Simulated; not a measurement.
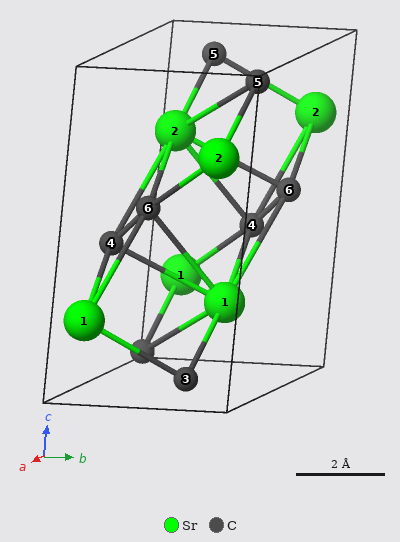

Fig. 1: The input geometry (ball-and-stick view of the cell 2 times as large as that of the calculation, set on its symmetry axes, seen slightly off an axis; atoms are numbered from 1 in the order of the input). An atom can appear more than once, as a periodic image.

**Single-point calculation of SrC2**

SrC2 (C2/c, 6 atoms in the cell), computed with DFT, PBE, paw_fr, spin-orbit coupling.

The structure derives from an entry of the Crystallography Open Database. Figures and captions count atoms from 1; the log counts them from 0 in places.

**Log**
```
Engine: dft, aarch64-unknown-linux-gnu
Pseudopotentials: kind: paw_fr
Pseudopotential: Sr, paw_fr, valence charge 10, recommended cutoff 420 eV (normal), Sr.paw#standard-fr
Pseudopotential: C, paw_fr, valence charge 4, recommended cutoff 420 eV (normal), C.paw#standard-fr
Functional definition: PBE
  parameter kappa = 0.804
  parameter beta = 0.06672455060314922
  exchange = pbe_x(kappa = kappa, mu = beta*pi^2/3)
  correlation = pbe_c(beta = beta)
non-collinear run that drives no moment, with spin-orbit: no starting moment large enough to seed its density (crystal.atoms[].spin), no starting occupations that ask for one, no magnetisation constraint and no magnetic field, so the semilocal B_xc is pinned to zero
Crystal: 6 atoms, lattice volume = 115.519 Å³
Basis set: ecut = 420 eV, 2243 PW (Γ), exchange–correlation on 60×60×108 points (8 copies of the dense FFT grid, shifted against one another)
Bands: 48, of which v1, the nominal top of the filled ones, is band 36 counted from 1 (35 counted from 0)
Symmetry: 4 space group operations + 4 with time reversal
Magnetic group: BNS 15.86 (UNI 93), of the structure as read, at distance tolerance 4.9e-5 Å
k-points: 47 of 144
Projection manifold: j_resolved (fully-relativistic pseudo-atomic orbitals)
Non-local potential: Sr, projectors of the file, l = 0: 3, l = 1: 4, l = 2: 4
Non-local potential: C, projectors of the file, l = 0: 2, l = 1: 4, l = 2: 2
PAW form: soft (Blöchl's): semilocal exchange-correlation on the pseudo side does not see the compensation charge
PAW one-centre angular grid: Sr, 110 points (default); XC on 64 Gauss nodes
PAW one-centre angular grid: C, 110 points (default); XC on 64 Gauss nodes
Initial density: superposition of atomic densities (chi_scale 0.1, normalization cell, long waves kept (reshape's long-wave potential 0.00 eV rms))
Initial wavefunctions: pseudopotential atomic-orbital guess
Functional: x = pbe(κ = 0.804, μ = 0.2195149727645171), c = pbe(β = 0.06672455060314922)
SCF iter   1: F=—  HF=-8095.411567 eV  |F-HF|=—  |Δ(HF+E_count)|=         —  Δρ=7.70e-2  dr2=6.72e0  dr2_m=0.00e0 (ungated)  ethr=3.10e-3  |M|=0.00e0 ∫|m|=0.00e0 μB  |m|>n=0.0e0 m-floor=0.0e0 τ_xc=0.0e0  β_m=0.30  ⟨swp⟩=9.9  Hψ=6883  notcnv=0  defer=34
preconditioner: auto → Resta (q_TF=auto, 2.246 Å⁻¹)  ε∞=3.0  [insulator: Δε(μ)=3.264 eV  Ē_g=13.725 eV  σ=0.025 eV  W_gap=1.00  n_scr=26 (ndim 8)  ℏωp=19.5 eV  f_vac=0.000  D(μ)=0.00/eV (n_scr^D=0)  ε∞_Penn≈3.0]
spin=Noncollinear: Resta preconditioning applied to the charge; magnetization (m_x, m_y, m_z) channels mix plain (no charge-response kernel on spin).
SCF iter   2: F=—  HF=-8094.057890 eV  |F-HF|=—  |Δ(HF+E_count)|=    1.35e0  Δρ=4.94e-2  dr2=2.52e0  dr2_m=0.00e0 (ungated)  ethr=3.10e-3  |M|=0.00e0 ∫|m|=0.00e0 μB  |m|>n=0.0e0 m-floor=0.0e0 τ_xc=0.0e0  β_m=0.53  ⟨swp⟩=3.0  Hψ=2093  notcnv=0  defer=254
SCF iter   3: F=—  HF=-8093.353895 eV  |F-HF|=—  |Δ(HF+E_count)|=   7.04e-1  Δρ=9.70e-3  dr2=9.46e-2  dr2_m=0.00e0 (ungated)  ethr=3.10e-3  |M|=0.00e0 ∫|m|=0.00e0 μB  |m|>n=0.0e0 m-floor=0.0e0 τ_xc=0.0e0  β_m=0.73  ⟨swp⟩=3.9  Hψ=2121  notcnv=0  defer=254
SCF iter   4: F=—  HF=-8093.365110 eV  |F-HF|=—  |Δ(HF+E_count)|=   1.12e-2  Δρ=1.71e-3  dr2=5.11e-3  dr2_m=0.00e0 (ungated)  ethr=2.63e-4  |M|=0.00e0 ∫|m|=0.00e0 μB  |m|>n=0.0e0 m-floor=0.0e0 τ_xc=0.0e0  β_m=0.87  ⟨swp⟩=3.6  Hψ=2224  notcnv=0  defer=258
SCF iter   5: F=—  HF=-8093.369254 eV  |F-HF|=—  |Δ(HF+E_count)|=   4.14e-3  Δρ=4.69e-4  dr2=1.92e-4  dr2_m=0.00e0 (ungated)  ethr=1.42e-5  |M|=0.00e0 ∫|m|=0.00e0 μB  |m|>n=0.0e0 m-floor=0.0e0 τ_xc=0.0e0  β_m=0.93  ⟨swp⟩=2.1  Hψ=1594  notcnv=0  defer=258
SCF iter   6: F=—  HF=-8093.369571 eV  |F-HF|=—  |Δ(HF+E_count)|=   3.17e-4  Δρ=6.58e-5  dr2=5.25e-6  dr2_m=0.00e0 (ungated)  ethr=5.33e-7  |M|=0.00e0 ∫|m|=0.00e0 μB  |m|>n=0.0e0 m-floor=0.0e0 τ_xc=0.0e0  β_m=0.97  ⟨swp⟩=2.6  Hψ=1896  notcnv=0  defer=258
SCF iter   7: F=—  HF=-8093.369291 eV  |F-HF|=—  |Δ(HF+E_count)|=   2.80e-4  Δρ=1.24e-5  dr2=1.92e-7  dr2_m=0.00e0 (ungated)  ethr=1.46e-8  |M|=0.00e0 ∫|m|=0.00e0 μB  |m|>n=0.0e0 m-floor=0.0e0 τ_xc=0.0e0  β_m=0.98  ⟨swp⟩=2.5  Hψ=1972  notcnv=0  defer=258
SCF iter   8: F=-8093.369291 eV  HF=-8093.369291 eV  |F-HF|=5.37e-9  |Δ(HF+E_count)|=   3.08e-7  Δρ=1.75e-6  dr2=3.67e-9  dr2_m=0.00e0 (ungated)  ethr=2.78e-10  |M|=0.00e0 ∫|m|=0.00e0 μB  |m|>n=0.0e0 m-floor=0.0e0 τ_xc=0.0e0  ⟨swp⟩=5.0  Hψ=4081  notcnv=0
SCF 1 converged in 8 iterations: F = -8093.369291 eV  dr2 = 3.67e-9
  greatest PAW one-centre occupation: 0.987 electrons in one spin orbital (limit 2), on the Sr atom at site 1 (counted from 0), in its partial waves of l = 0
```

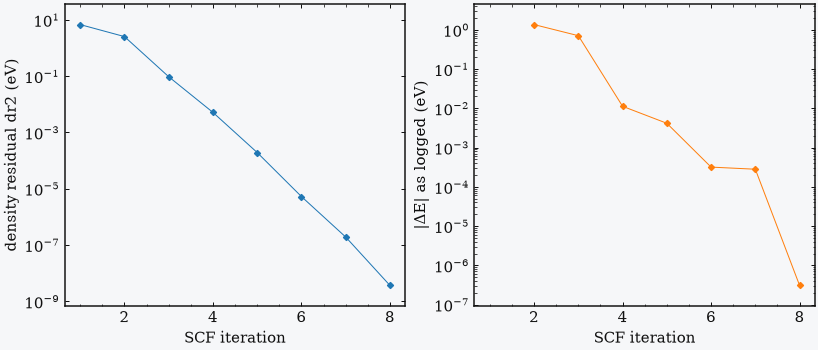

Fig. 2: Convergence of the self-consistent field: density residual dr2 and size of the energy change against the SCF iteration. The residual falls at every step.

```
SCF converged after 8 iterations
Magnetization: |M| = 0.0000 μB,  M = (+0.0000, +0.0000, +0.0000) μB
Absolute magnetization: 0.0000 μB (∫|m|)
  site 0: m = (+0.0000, +0.0000, +0.0000) μB, |m| = 0.0000 μB  (R = 1.14 Å)
  site 1: m = (+0.0000, +0.0000, +0.0000) μB, |m| = 0.0000 μB  (R = 1.14 Å)
  site 2: m = (+0.0000, +0.0000, +0.0000) μB, |m| = 0.0000 μB  (R = 0.52 Å)
  site 3: m = (+0.0000, +0.0000, +0.0000) μB, |m| = 0.0000 μB  (R = 0.52 Å)
  site 4: m = (+0.0000, +0.0000, +0.0000) μB, |m| = 0.0000 μB  (R = 0.52 Å)
  site 5: m = (+0.0000, +0.0000, +0.0000) μB, |m| = 0.0000 μB  (R = 0.52 Å)
Free energy (F): -8093.369291 eV
Harris-Foulkes:  -8093.369291 eV  (|F-HF|=5.37e-9)
Internal energy: -8093.369291 eV  (E = F + TS)
E sigma→0 (E₀):  -8093.369291 eV
Fermi energy:    5.431410 eV
--- Per-component energies (eV) ---
  E_band       = -226.081181
  E_kinetic    = 835.902348
  E_local      = -1826.578913  (includes V_loc(G=0)·N_el)
  E_nonlocal   = 516.956275
  E_hartree    = 455.886006
  E_xc         = -536.067013
  E_vxc        = -557.930825  (∫ρ·V_xc dr)
  E_paw        = -5785.942920  (= ΣΔE_a)
  E_vpaw       = -106.202134  (= ΣTr[D̂ρ^β])
  E_aug_tail   = 0.000024  (compensation charges beyond the density's cutoff)
  E_ewald      = -1753.525098
  E_smearing   = -0.000000  (= −TS)
  E_closure    = -0.000000  (closes the sum)
  Σ components = -8093.369291   (vs F -8093.369291, Δ=0.00e0)
--- Forces (eV/Å), atoms counted from 1 ---
  atom   1  Sr     0.00000000     0.00058056     0.00000000
  atom   2  Sr     0.00000000    -0.00058056     0.00000000
  atom   3  C     -0.00048475    -0.00159336     0.00126480
  atom   4  C      0.00048475    -0.00159336    -0.00126480
  atom   5  C      0.00048475     0.00159336    -0.00126480
  atom   6  C     -0.00048475     0.00159336     0.00126480
  max |Σ_I F_I| component: 0.00e0 eV/Å
--- Stress (GPa, compression-positive) ---
        0.643353       0.000000      -0.025446
        0.000000       0.639428       0.000000
       -0.025446       0.000000       0.671414
  P = ⅓ Tr σ = 0.6514 GPa (6.514 kbar)
```

The run was set up as follows.

**Input**
```yaml
crystal:
  lattice:
    - [3.517530277113, -2.211381844908, -0.03277492784912]
    - [3.517530277113, 2.211381844908, -0.03277492784912]
    - [-2.339571787747, 0.0, 7.447213880135]
  atoms:
    - { symbol: Sr, position: [0.8211769631832, 0.1788230368168, 0.25] }
    - { symbol: Sr, position: [0.1788230368168, 0.8211769631832, 0.75] }
    - { symbol: C, position: [0.1273127634389, 0.4220677570893, 0.05857507138973] }
    - { symbol: C, position: [0.5779322429107, 0.8726872365611, 0.4414249286103] }
    - { symbol: C, position: [0.8726872365611, 0.5779322429107, 0.9414249286103] }
    - { symbol: C, position: [0.4220677570893, 0.1273127634389, 0.5585750713897] }
basis:
  ecutwfc: 420
  ecutrho_ratio: 4
kpoints:
  mp_grid: { grid: [6, 6, 4] }
hamiltonian:
  xc: pbe
  pseudopotentials: { kind: paw_fr }
scf:
  occupations: { method: fermi_dirac, width: 0.025 }
output:
  forces: true
  stress: true
magnetization:
  noncollinear: true
  spin_orbit: true
```

Launch command:
```bash
dft run input.yaml --threads 4 --pin off --max-ram 8192MiB --backend cpu --events-out ev --progress --plain --runs-dir out
```

**Results in brief**

| quantity | value |
| --- | --- |
| outcome | converged |
| space group (tolerance 0.01 Å) | C2/c (15) |
| electrons treated | 36 |
| free energy | −8093.3693 eV |
| Fermi energy | 5.431 eV |
| net moment of the cell | 0.00 μB |
| integrated absolute moment | 0.00 μB |
| pressure | 0.65 GPa |
| largest force (length of the vector) | 0.002 eV/Å |
| hardware | 4 threads of Arm Neoverse V2, 24 GiB of memory available, shared host |
| wall time | 11 s (CPU time 42 s) |
| peak memory | 0.84 GiB |

**Remarks**

Settings chosen away from the usual ones: hamiltonian.pseudopotentials = {"kind": "paw_fr"}, magnetization = {"noncollinear": true, "spin_orbit": true}, scf.occupations.method = "fermi_dirac", scf.occupations.width = 0.025.
